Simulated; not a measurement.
# Magnetic order in a calculation of EuPt₂

EuPt₂ in the cubic space group Fd3̄m. Collinear spins, PBEsol+U. Red arrows stand for moments up, blue ones for moments down; the arrows' direction in space is only a way to draw them. Other atoms are drawn small. Thin lines mark a cell that repeats in the calculation.

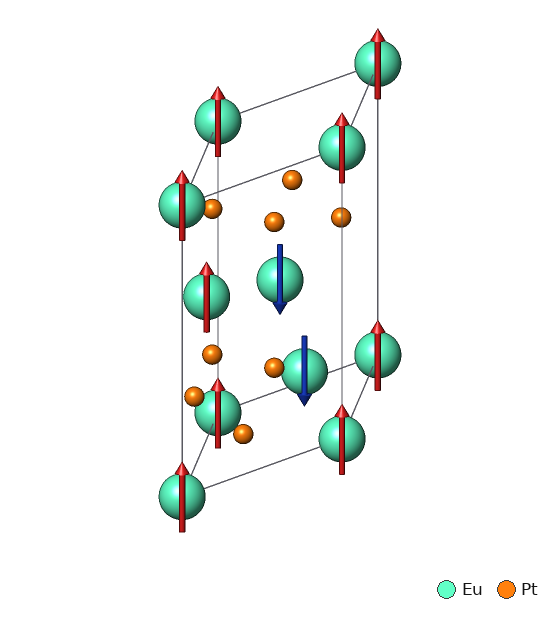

The Eu atoms carry 6.81 μB each, as the program attributes them to the atoms. Counted once each, as many moments point up as down, so the order is antiferromagnetic; the picture shows some atoms more than once. Seen from any one Eu atom, of the 4 Eu at 3.35 Å, 1 is parallel and 3 antiparallel; of the 12 Eu at 5.47 Å, 6 are parallel and 6 antiparallel; of the 12 Eu at 6.41 Å, 9 are parallel and 3 antiparallel. Whether this order is the lowest in energy takes runs of other orders to tell.

Measured cost: 2.6 min on 4 threads of Arm Neoverse V2, shared host (SCF, PBEsol+U, spin-polarised, EuPt2, 12 atoms, k-mesh 10×10×5, cutoff 420 eV).
